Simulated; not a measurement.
## Geometry relaxation of Sn$_{4}$O$_{9}$ (part 2 of 6)

The same run, continued: Sn$_{4}$O$_{9}$ (slab, 26 atoms in the cell); DFT PBEsol, scalar-relativistic, plane waves, PAW, PAW set soft_1, spin-polarised; cutoff 420 eV, 2×2×1 k-mesh, Gaussian smearing of 0.05 eV, collinear spins. The structure derives from an entry of the Crystallography Open Database. The input holds or restrains some coordinates. It belongs to a series of runs on one base structure; here: end point A relaxed.

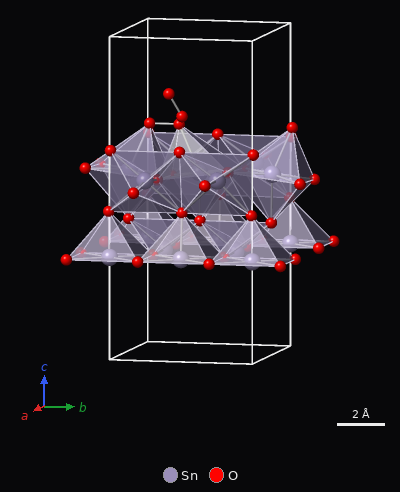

The geometry at step 23 of the log (polyhedral view of the cell of the calculation, with the vacuum cut short, seen slightly off an axis; polyhedra are completed across the faces of the cell).

The program's output, continued
```
relax step   8: F+E_penalty+E_count = -57674.57385848 eV  Δ(F+E_penalty+E_count) = -1.037e-1 eV  max|allowed force component| = 4.015e-1 eV/Å  Δτ_max = 0.2000 Å  (14 SCF iters, dr2 threshold 2.43e-5 eV, accepted)
preconditioner: auto → LDOS  [metal: Δε(μ)=0.017 eV  Ē_g=17.454 eV  σ=0.050 eV  W_gap=0.18  n_scr=140 (ndim 8)  ℏωp=20.2 eV  f_vac=0.524  D(μ)=9.39/eV (n_scr^D=48)]
spin=Collinear: LDOS preconditioning applied to the charge; magnetization (m = ρ↑ − ρ↓) channel mixes plain (no charge-response kernel on spin).
relax step   9: F+E_penalty+E_count = -57674.72496681 eV  Δ(F+E_penalty+E_count) = -1.511e-1 eV  max|allowed force component| = 4.526e-1 eV/Å  Δτ_max = 0.1951 Å  (19 SCF iters, dr2 threshold 2.99e-5 eV, accepted)
preconditioner: auto → LDOS  [metal: Δε(μ)=0.018 eV  Ē_g=17.446 eV  σ=0.050 eV  W_gap=0.19  n_scr=140 (ndim 8)  ℏωp=20.2 eV  f_vac=0.525  D(μ)=9.22/eV (n_scr^D=48)]
spin=Collinear: LDOS preconditioning applied to the charge; magnetization (m = ρ↑ − ρ↓) channel mixes plain (no charge-response kernel on spin).
relax step  10: F+E_penalty+E_count = -57674.94186471 eV  Δ(F+E_penalty+E_count) = -2.169e-1 eV  max|allowed force component| = 5.656e-1 eV/Å  Δτ_max = 0.1948 Å  (14 SCF iters, dr2 threshold 1.00e-4 eV, accepted)
preconditioner: auto → LDOS  [metal: Δε(μ)=0.035 eV  Ē_g=17.435 eV  σ=0.050 eV  W_gap=0.36  n_scr=140 (ndim 8)  ℏωp=20.2 eV  f_vac=0.526  D(μ)=10.27/eV (n_scr^D=56)]
spin=Collinear: LDOS preconditioning applied to the charge; magnetization (m = ρ↑ − ρ↓) channel mixes plain (no charge-response kernel on spin).
  greatest PAW one-centre occupation: 0.996 electrons in one spin orbital (limit 2), on the Sn atom at site 7 (counted from 0), in its partial waves of l = 2
relax step  11: F+E_penalty+E_count = -57675.34641990 eV  Δ(F+E_penalty+E_count) = -4.046e-1 eV  max|allowed force component| = 2.408e0 eV/Å  Δτ_max = 0.1948 Å  (23 SCF iters, dr2 threshold 1.00e-4 eV, accepted)
preconditioner: auto → LDOS  [metal: Δε(μ)=0.036 eV  Ē_g=17.515 eV  σ=0.050 eV  W_gap=0.39  n_scr=140 (ndim 8)  ℏωp=20.2 eV  f_vac=0.528  D(μ)=20.25/eV (n_scr^D=140)]
spin=Collinear: LDOS preconditioning applied to the charge; magnetization (m = ρ↑ − ρ↓) channel mixes plain (no charge-response kernel on spin).
  greatest PAW one-centre occupation: 0.997 electrons in one spin orbital (limit 2), on the Sn atom at site 0 (counted from 0), in its partial waves of l = 2
relax step  12: F+E_penalty+E_count = -57676.52868619 eV  Δ(F+E_penalty+E_count) = -1.182e0 eV  max|allowed force component| = 3.050e0 eV/Å  Δτ_max = 0.1945 Å  (20 SCF iters, dr2 threshold 1.00e-4 eV, accepted)
preconditioner: auto → Resta (q_TF=auto, 2.228 Å⁻¹)  ε∞=2.3  [insulator: Δε(μ)=0.084 eV  Ē_g=17.729 eV  σ=0.050 eV  W_gap=0.76  n_scr=140 (ndim 8)  ℏωp=20.2 eV  f_vac=0.530  D(μ)=6.98/eV (n_scr^D=26)  ε∞_Penn≈2.3  vacuum switching on, ρ_ref=2.3e-2 e/Å³]
spin=Collinear: Resta preconditioning applied to the charge; magnetization (m = ρ↑ − ρ↓) channel mixes plain (no charge-response kernel on spin).
relax step  13: F+E_penalty+E_count = -57676.97832734 eV  Δ(F+E_penalty+E_count) = -4.496e-1 eV  max|allowed force component| = 1.431e0 eV/Å  Δτ_max = 0.1815 Å  (17 SCF iters, dr2 threshold 1.00e-4 eV, accepted)
preconditioner: auto → LDOS  [metal: Δε(μ)=0.038 eV  Ē_g=17.725 eV  σ=0.050 eV  W_gap=0.40  n_scr=140 (ndim 8)  ℏωp=20.2 eV  f_vac=0.530  D(μ)=13.90/eV (n_scr^D=74)]
spin=Collinear: LDOS preconditioning applied to the charge; magnetization (m = ρ↑ − ρ↓) channel mixes plain (no charge-response kernel on spin).
preconditioner: auto → Resta (q_TF=auto, 2.228 Å⁻¹)  ε∞=2.3  [insulator: Δε(μ)=0.052 eV  Ē_g=17.727 eV  σ=0.050 eV  W_gap=0.53  n_scr=140 (ndim 8)  ℏωp=20.2 eV  f_vac=0.530  D(μ)=11.86/eV (n_scr^D=56)  ε∞_Penn≈2.3  vacuum switching on, ρ_ref=2.3e-2 e/Å³]
spin=Collinear: Resta preconditioning applied to the charge; magnetization (m = ρ↑ − ρ↓) channel mixes plain (no charge-response kernel on spin).
relax step  14: F+E_penalty+E_count = -57677.16605509 eV  Δ(F+E_penalty+E_count) = -1.877e-1 eV  max|allowed force component| = 6.737e-1 eV/Å  Δτ_max = 0.1040 Å  (12 SCF iters, dr2 threshold 1.00e-4 eV, accepted)
preconditioner: auto → LDOS  [metal: Δε(μ)=0.027 eV  Ē_g=17.754 eV  σ=0.050 eV  W_gap=0.30  n_scr=140 (ndim 8)  ℏωp=20.2 eV  f_vac=0.531  D(μ)=10.06/eV (n_scr^D=56)]
spin=Collinear: LDOS preconditioning applied to the charge; magnetization (m = ρ↑ − ρ↓) channel mixes plain (no charge-response kernel on spin).
  greatest PAW one-centre occupation: 0.997 electrons in one spin orbital (limit 2), on the Sn atom at site 18 (counted from 0), in its partial waves of l = 2
relax step  15: F+E_penalty+E_count = -57677.21980622 eV  Δ(F+E_penalty+E_count) = -5.375e-2 eV  max|allowed force component| = 3.021e-1 eV/Å  Δτ_max = 0.2000 Å  (17 SCF iters, dr2 threshold 1.00e-4 eV, accepted)
preconditioner: auto → LDOS  [metal: Δε(μ)=0.041 eV  Ē_g=17.738 eV  σ=0.050 eV  W_gap=0.43  n_scr=140 (ndim 8)  ℏωp=20.2 eV  f_vac=0.530  D(μ)=9.90/eV (n_scr^D=56)]
spin=Collinear: LDOS preconditioning applied to the charge; magnetization (m = ρ↑ − ρ↓) channel mixes plain (no charge-response kernel on spin).
relax step  16: F+E_penalty+E_count = -57677.23765572 eV  Δ(F+E_penalty+E_count) = -1.785e-2 eV  max|allowed force component| = 8.078e-1 eV/Å  Δτ_max = 0.1556 Å  (18 SCF iters, dr2 threshold 1.84e-5 eV, accepted)
preconditioner: auto → Resta (q_TF=auto, 2.228 Å⁻¹)  ε∞=2.3  [insulator: Δε(μ)=0.293 eV  Ē_g=17.752 eV  σ=0.050 eV  W_gap=0.51  n_scr=140 (ndim 8)  ℏωp=20.2 eV  f_vac=0.530  D(μ)=14.39/eV (n_scr^D=74)  ε∞_Penn≈2.3  vacuum switching on, ρ_ref=2.3e-2 e/Å³]
spin=Collinear: Resta preconditioning applied to the charge; magnetization (m = ρ↑ − ρ↓) channel mixes plain (no charge-response kernel on spin).
preconditioner: auto → LDOS  [metal: Δε(μ)=0.004 eV  Ē_g=17.766 eV  σ=0.050 eV  W_gap=0.04  n_scr=140 (ndim 8)  ℏωp=20.2 eV  f_vac=0.530  D(μ)=16.17/eV (n_scr^D=90)]
spin=Collinear: LDOS preconditioning applied to the charge; magnetization (m = ρ↑ − ρ↓) channel mixes plain (no charge-response kernel on spin).
relax step  17: F+E_penalty+E_count = -57677.25926553 eV  Δ(F+E_penalty+E_count) = -2.161e-2 eV  max|allowed force component| = 2.145e-1 eV/Å  Δτ_max = 0.1016 Å  (16 SCF iters, dr2 threshold 1.00e-4 eV, accepted)
preconditioner: auto → LDOS  [metal: Δε(μ)=0.013 eV  Ē_g=17.759 eV  σ=0.050 eV  W_gap=0.15  n_scr=140 (ndim 8)  ℏωp=20.2 eV  f_vac=0.530  D(μ)=12.01/eV (n_scr^D=56)]
spin=Collinear: LDOS preconditioning applied to the charge; magnetization (m = ρ↑ − ρ↓) channel mixes plain (no charge-response kernel on spin).
relax step  18: F+E_penalty+E_count = -57677.26456396 eV  Δ(F+E_penalty+E_count) = -5.298e-3 eV  max|allowed force component| = 4.256e-2 eV/Å  Δτ_max = 0.0379 Å  (23 SCF iters, dr2 threshold 3.25e-6 eV, accepted)
preconditioner: auto → LDOS  [metal: Δε(μ)=0.006 eV  Ē_g=17.755 eV  σ=0.050 eV  W_gap=0.07  n_scr=140 (ndim 8)  ℏωp=20.2 eV  f_vac=0.530  D(μ)=13.88/eV (n_scr^D=74)]
spin=Collinear: LDOS preconditioning applied to the charge; magnetization (m = ρ↑ − ρ↓) channel mixes plain (no charge-response kernel on spin).
relax step  19: F+E_penalty+E_count = -57677.26827380 eV  Δ(F+E_penalty+E_count) = -3.710e-3 eV  max|allowed force component| = 8.790e-2 eV/Å  Δτ_max = 0.0705 Å  (27 SCF iters, accepted)
preconditioner: auto → LDOS  [metal: Δε(μ)=0.014 eV  Ē_g=17.732 eV  σ=0.050 eV  W_gap=0.16  n_scr=140 (ndim 8)  ℏωp=20.2 eV  f_vac=0.530  D(μ)=12.23/eV (n_scr^D=60)]
spin=Collinear: LDOS preconditioning applied to the charge; magnetization (m = ρ↑ − ρ↓) channel mixes plain (no charge-response kernel on spin).
relax step  20: F+E_penalty+E_count = -57677.26856244 eV  Δ(F+E_penalty+E_count) = -2.886e-4 eV  max|allowed force component| = 7.780e-1 eV/Å  Δτ_max = 0.1951 Å  (23 SCF iters, accepted)
preconditioner: auto → LDOS  [metal: Δε(μ)=0.017 eV  Ē_g=17.766 eV  σ=0.050 eV  W_gap=0.19  n_scr=140 (ndim 8)  ℏωp=20.2 eV  f_vac=0.532  D(μ)=10.44/eV (n_scr^D=56)]
spin=Collinear: LDOS preconditioning applied to the charge; magnetization (m = ρ↑ − ρ↓) channel mixes plain (no charge-response kernel on spin).
relax step  21: F+E_penalty+E_count = -57677.24557040 eV  Δ(F+E_penalty+E_count) = +2.299e-2 eV  max|allowed force component| = 5.394e-1 eV/Å  Δτ_max = 0.2000 Å  (13 SCF iters, dr2 threshold 1.00e-4 eV, rejected (line search))
preconditioner: auto → LDOS  [metal: Δε(μ)=0.006 eV  Ē_g=17.737 eV  σ=0.050 eV  W_gap=0.07  n_scr=140 (ndim 8)  ℏωp=20.2 eV  f_vac=0.530  D(μ)=11.05/eV (n_scr^D=56)]
spin=Collinear: LDOS preconditioning applied to the charge; magnetization (m = ρ↑ − ρ↓) channel mixes plain (no charge-response kernel on spin).
relax step  22: F+E_penalty+E_count = -57677.28583500 eV  Δ(F+E_penalty+E_count) = -1.727e-2 eV  max|allowed force component| = 1.448e-1 eV/Å  Δτ_max = 0.0964 Å  (22 SCF iters, accepted)
preconditioner: auto → LDOS  [metal: Δε(μ)=0.031 eV  Ē_g=17.745 eV  σ=0.050 eV  W_gap=0.33  n_scr=140 (ndim 8)  ℏωp=20.2 eV  f_vac=0.531  D(μ)=15.99/eV (n_scr^D=82)]
spin=Collinear: LDOS preconditioning applied to the charge; magnetization (m = ρ↑ − ρ↓) channel mixes plain (no charge-response kernel on spin).
relax step  23: F+E_penalty+E_count = -57677.29820394 eV  Δ(F+E_penalty+E_count) = -1.237e-2 eV  max|allowed force component| = 1.812e-1 eV/Å  Δτ_max = 0.1000 Å  (17 SCF iters, dr2 threshold 1.31e-6 eV, accepted)
preconditioner: auto → LDOS  [metal: Δε(μ)=0.032 eV  Ē_g=17.731 eV  σ=0.050 eV  W_gap=0.35  n_scr=140 (ndim 8)  ℏωp=20.2 eV  f_vac=0.531  D(μ)=16.57/eV (n_scr^D=94)]
spin=Collinear: LDOS preconditioning applied to the charge; magnetization (m = ρ↑ − ρ↓) channel mixes plain (no charge-response kernel on spin).
Mixer restart at iter 42: flushing history
relax step  24: F+E_penalty+E_count = -57677.44707823 eV  Δ(F+E_penalty+E_count) = -1.489e-1 eV  max|allowed force component| = 3.565e-1 eV/Å  Δτ_max = 0.1475 Å  (49 SCF iters, dr2 threshold 2.05e-6 eV, accepted)
preconditioner: auto → LDOS  [metal: Δε(μ)=0.032 eV  Ē_g=17.725 eV  σ=0.050 eV  W_gap=0.35  n_scr=140 (ndim 8)  ℏωp=20.2 eV  f_vac=0.530  D(μ)=13.27/eV (n_scr^D=72)]
spin=Collinear: LDOS preconditioning applied to the charge; magnetization (m = ρ↑ − ρ↓) channel mixes plain (no charge-response kernel on spin).
relax step  25: F+E_penalty+E_count = -57677.49637423 eV  Δ(F+E_penalty+E_count) = -4.930e-2 eV  max|allowed force component| = 3.589e-1 eV/Å  Δτ_max = 0.1941 Å  (12 SCF iters, dr2 threshold 1.00e-4 eV, accepted)
preconditioner: auto → LDOS  [metal: Δε(μ)=0.041 eV  Ē_g=17.683 eV  σ=0.050 eV  W_gap=0.40  n_scr=140 (ndim 8)  ℏωp=20.2 eV  f_vac=0.529  D(μ)=11.45/eV (n_scr^D=56)]
spin=Collinear: LDOS preconditioning applied to the charge; magnetization (m = ρ↑ − ρ↓) channel mixes plain (no charge-response kernel on spin).
relax step  26: F+E_penalty+E_count = -57677.53274197 eV  Δ(F+E_penalty+E_count) = -3.637e-2 eV  max|allowed force component| = 1.938e0 eV/Å  Δτ_max = 0.1952 Å  (10 SCF iters, dr2 threshold 1.00e-4 eV, accepted)
preconditioner: auto → LDOS  [metal: Δε(μ)=0.044 eV  Ē_g=17.700 eV  σ=0.050 eV  W_gap=0.41  n_scr=140 (ndim 8)  ℏωp=20.2 eV  f_vac=0.529  D(μ)=11.93/eV (n_scr^D=56)]
spin=Collinear: LDOS preconditioning applied to the charge; magnetization (m = ρ↑ − ρ↓) channel mixes plain (no charge-response kernel on spin).
relax step  27: F+E_penalty+E_count = -57677.61402305 eV  Δ(F+E_penalty+E_count) = -8.128e-2 eV  max|allowed force component| = 1.025e0 eV/Å  Δτ_max = 0.1959 Å  (10 SCF iters, dr2 threshold 1.00e-4 eV, accepted)
preconditioner: auto → LDOS  [metal: Δε(μ)=0.038 eV  Ē_g=17.677 eV  σ=0.050 eV  W_gap=0.38  n_scr=140 (ndim 8)  ℏωp=20.2 eV  f_vac=0.529  D(μ)=11.70/eV (n_scr^D=56)]
spin=Collinear: LDOS preconditioning applied to the charge; magnetization (m = ρ↑ − ρ↓) channel mixes plain (no charge-response kernel on spin).
relax step  28: F+E_penalty+E_count = -57677.67780134 eV  Δ(F+E_penalty+E_count) = -6.378e-2 eV  max|allowed force component| = 1.295e0 eV/Å  Δτ_max = 0.1953 Å  (9 SCF iters, dr2 threshold 1.00e-4 eV, accepted)
preconditioner: auto → LDOS  [metal: Δε(μ)=0.038 eV  Ē_g=17.685 eV  σ=0.050 eV  W_gap=0.39  n_scr=140 (ndim 8)  ℏωp=20.2 eV  f_vac=0.529  D(μ)=11.88/eV (n_scr^D=56)]
spin=Collinear: LDOS preconditioning applied to the charge; magnetization (m = ρ↑ − ρ↓) channel mixes plain (no charge-response kernel on spin).
relax step  29: F+E_penalty+E_count = -57677.76236647 eV  Δ(F+E_penalty+E_count) = -8.457e-2 eV  max|allowed force component| = 1.478e0 eV/Å  Δτ_max = 0.1968 Å  (10 SCF iters, dr2 threshold 1.00e-4 eV, accepted)
preconditioner: auto → LDOS  [metal: Δε(μ)=0.047 eV  Ē_g=17.691 eV  σ=0.050 eV  W_gap=0.45  n_scr=140 (ndim 8)  ℏωp=20.2 eV  f_vac=0.530  D(μ)=11.15/eV (n_scr^D=56)]
spin=Collinear: LDOS preconditioning applied to the charge; magnetization (m = ρ↑ − ρ↓) channel mixes plain (no charge-response kernel on spin).
relax step  30: F+E_penalty+E_count = -57677.81129564 eV  Δ(F+E_penalty+E_count) = -4.893e-2 eV  max|allowed force component| = 1.114e0 eV/Å  Δτ_max = 0.2000 Å  (11 SCF iters, dr2 threshold 1.00e-4 eV, accepted)
preconditioner: auto → LDOS  [metal: Δε(μ)=0.036 eV  Ē_g=17.690 eV  σ=0.050 eV  W_gap=0.36  n_scr=140 (ndim 8)  ℏωp=20.2 eV  f_vac=0.531  D(μ)=11.53/eV (n_scr^D=56)]
spin=Collinear: LDOS preconditioning applied to the charge; magnetization (m = ρ↑ − ρ↓) channel mixes plain (no charge-response kernel on spin).
relax step  31: F+E_penalty+E_count = -57677.85165633 eV  Δ(F+E_penalty+E_count) = -4.036e-2 eV  max|allowed force component| = 1.334e0 eV/Å  Δτ_max = 0.1933 Å  (10 SCF iters, dr2 threshold 1.00e-4 eV, accepted)
preconditioner: auto → LDOS  [metal: Δε(μ)=0.027 eV  Ē_g=17.692 eV  σ=0.050 eV  W_gap=0.28  n_scr=140 (ndim 8)  ℏωp=20.2 eV  f_vac=0.532  D(μ)=10.43/eV (n_scr^D=56)]
spin=Collinear: LDOS preconditioning applied to the charge; magnetization (m = ρ↑ − ρ↓) channel mixes plain (no charge-response kernel on spin).
relax step  32: F+E_penalty+E_count = -57677.89648579 eV  Δ(F+E_penalty+E_count) = -4.483e-2 eV  max|allowed force component| = 5.244e-1 eV/Å  Δτ_max = 0.2000 Å  (12 SCF iters, dr2 threshold 1.00e-4 eV, accepted)
preconditioner: auto → LDOS  [metal: Δε(μ)=0.023 eV  Ē_g=17.709 eV  σ=0.050 eV  W_gap=0.25  n_scr=140 (ndim 8)  ℏωp=20.2 eV  f_vac=0.532  D(μ)=11.54/eV (n_scr^D=56)]
spin=Collinear: LDOS preconditioning applied to the charge; magnetization (m = ρ↑ − ρ↓) channel mixes plain (no charge-response kernel on spin).
relax step  33: F+E_penalty+E_count = -57677.92083944 eV  Δ(F+E_penalty+E_count) = -2.435e-2 eV  max|allowed force component| = 3.587e-1 eV/Å  Δτ_max = 0.2000 Å  (10 SCF iters, dr2 threshold 4.25e-5 eV, accepted)
preconditioner: auto → LDOS  [metal: Δε(μ)=0.022 eV  Ē_g=17.721 eV  σ=0.050 eV  W_gap=0.23  n_scr=140 (ndim 8)  ℏωp=20.2 eV  f_vac=0.533  D(μ)=11.82/eV (n_scr^D=56)]
spin=Collinear: LDOS preconditioning applied to the charge; magnetization (m = ρ↑ − ρ↓) channel mixes plain (no charge-response kernel on spin).
relax step  34: F+E_penalty+E_count = -57677.93161303 eV  Δ(F+E_penalty+E_count) = -1.077e-2 eV  max|allowed force component| = 1.408e-1 eV/Å  Δτ_max = 0.1729 Å  (11 SCF iters, dr2 threshold 1.99e-5 eV, accepted)
preconditioner: auto → LDOS  [metal: Δε(μ)=0.042 eV  Ē_g=17.717 eV  σ=0.050 eV  W_gap=0.44  n_scr=140 (ndim 8)  ℏωp=20.2 eV  f_vac=0.532  D(μ)=12.72/eV (n_scr^D=72)]
spin=Collinear: LDOS preconditioning applied to the charge; magnetization (m = ρ↑ − ρ↓) channel mixes plain (no charge-response kernel on spin).
relax step  35: F+E_penalty+E_count = -57677.93642917 eV  Δ(F+E_penalty+E_count) = -4.816e-3 eV  max|allowed force component| = 9.563e-2 eV/Å  Δτ_max = 0.0615 Å  (12 SCF iters, dr2 threshold 3.05e-6 eV, accepted)
preconditioner: auto → LDOS  [metal: Δε(μ)=0.022 eV  Ē_g=17.719 eV  σ=0.050 eV  W_gap=0.24  n_scr=140 (ndim 8)  ℏωp=20.2 eV  f_vac=0.532  D(μ)=11.86/eV (n_scr^D=56)]
spin=Collinear: LDOS preconditioning applied to the charge; magnetization (m = ρ↑ − ρ↓) channel mixes plain (no charge-response kernel on spin).
relax step  36: F+E_penalty+E_count = -57677.93606657 eV  Δ(F+E_penalty+E_count) = +3.626e-4 eV  max|allowed force component| = 3.813e-2 eV/Å  Δτ_max = 0.0537 Å  (12 SCF iters, dr2 threshold 1.41e-6 eV, rejected (line search))
preconditioner: auto → LDOS  [metal: Δε(μ)=0.037 eV  Ē_g=17.720 eV  σ=0.050 eV  W_gap=0.39  n_scr=140 (ndim 8)  ℏωp=20.2 eV  f_vac=0.532  D(μ)=12.34/eV (n_scr^D=60)]
spin=Collinear: LDOS preconditioning applied to the charge; magnetization (m = ρ↑ − ρ↓) channel mixes plain (no charge-response kernel on spin).
relax step  37: F+E_penalty+E_count = -57677.93706653 eV  Δ(F+E_penalty+E_count) = -6.374e-4 eV  max|allowed force component| = 7.672e-3 eV/Å  Δτ_max = 0.0173 Å  (14 SCF iters, accepted)
```

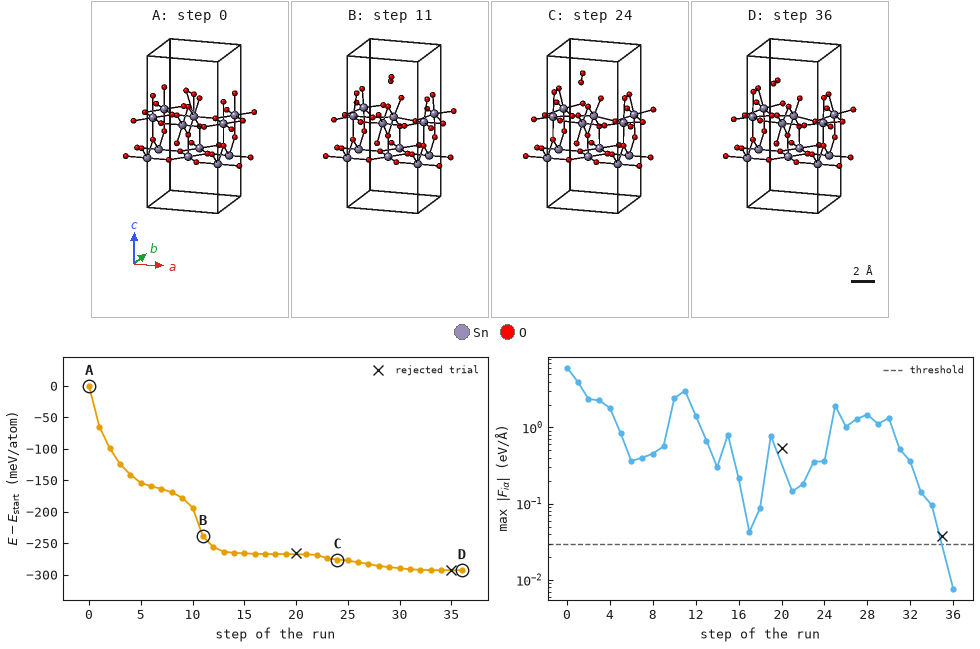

Frames of the restrained relaxation (ball-and-stick view of the cell of the calculation, with the vacuum cut short (origin shifted), with bonded neighbours outside it, seen slightly off an axis) above the curves, on which the letters mark them (the first geometry is step 0 here and step 1 in the log).

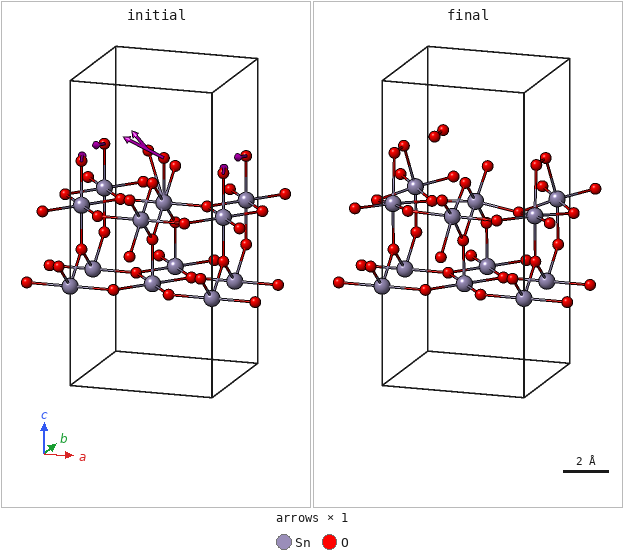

Before (left) and after (right) the restrained relaxation, at one scale (ball-and-stick view of the cell of the calculation, with the vacuum cut short (origin shifted), with bonded neighbours outside it, seen slightly off an axis). The pink arrows give the displacements, at true length. The energy falls by 293 meV per atom in 36 geometry steps. Largest force component left free by the constraints: 6.1 eV/Å at the start, 0.0077 eV/Å at the end. The line search rejected the trial steps at points 20, 35 (counted from 0) and went back. O25 moves most: 2.09 Å. Largest moves by element: O 2.09 Å, Sn 0.16 Å. The cell stays as it was. Among the contacts that change: O9–O21 3.187 → 1.302 Å, Sn8–O25 2.097 → 3.515 Å, Sn8–O26 2.472 → 3.516 Å, Sn19–O21 2.045 → 2.301 Å. New near contacts form: O9–O21 (3.19 → 1.30 Å). Near contacts open: Sn8–O25 (2.10 → 3.52 Å). Among the angles that change: O17–Sn19–O21 180.0° → 156.9°, O21–Sn19–O22 90.0° → 107.4°, O10–Sn8–O12 180.0° → 166.2°. (Atoms are counted from 1 in the order of the input.)

Cost: the PBEsol relaxation behind this (26 atoms in its input) needed 7 min of wall time on 4 threads of AMD EPYC 9R45 (Zen 5), with a peak memory of 3.1 GiB. The command was `dft run input.yaml --threads 4 --pin off --max-ram 10240MiB --backend cpu --events-out ev --progress --plain --runs-dir out`. The host was shared, and the program was a development build.
